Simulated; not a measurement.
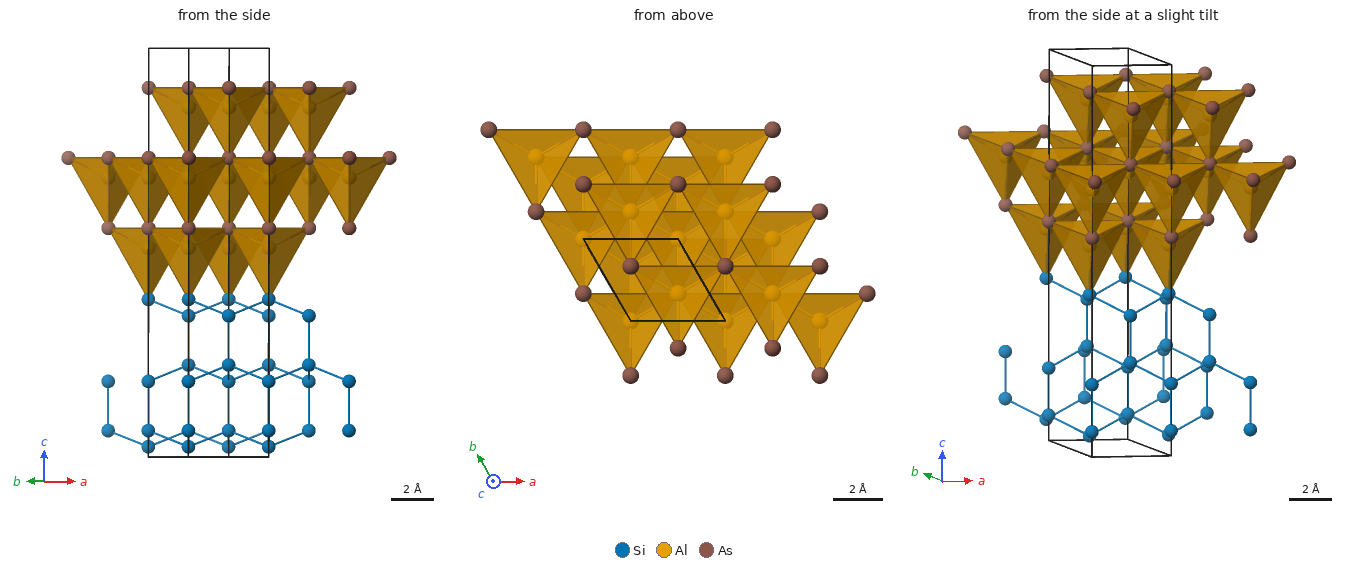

A polyhedral picture of a periodic stack of two materials, seen from the side, from above and from the side at a slight tilt; the box is the simulation cell in a reduced setting, and 2×2 cells are drawn in the plane (a layer on the cell's face shows at both ends).

Q: Describe the two parts of the stack.

A: Si (1 1 1) (Fd-3m, 6 atoms) and AlAs (1 1 1) (F-43m, 6 atoms).

Q: Give the in-plane cell and the period of the stack.

A: The in-plane vectors are 3.87 and 3.87 Å long, those of Si, to which AlAs is strained; the stack repeats after 19.7 Å.

The atoms and the stacking vector were relaxed with DFT PBE, scalar-relativistic, plane waves, PAW, the in-plane cell held. The two parents, named as they started, are listed structures, not always the stable forms, and thin layers can change their stacking on relaxation.

Timing: the PBE cell relaxation behind this (12 atoms in its input) took 2.8 min of wall time on one thread of Arm Neoverse V1, with a peak memory of 0.59 GiB. The host was shared with other jobs. The program was a development build.
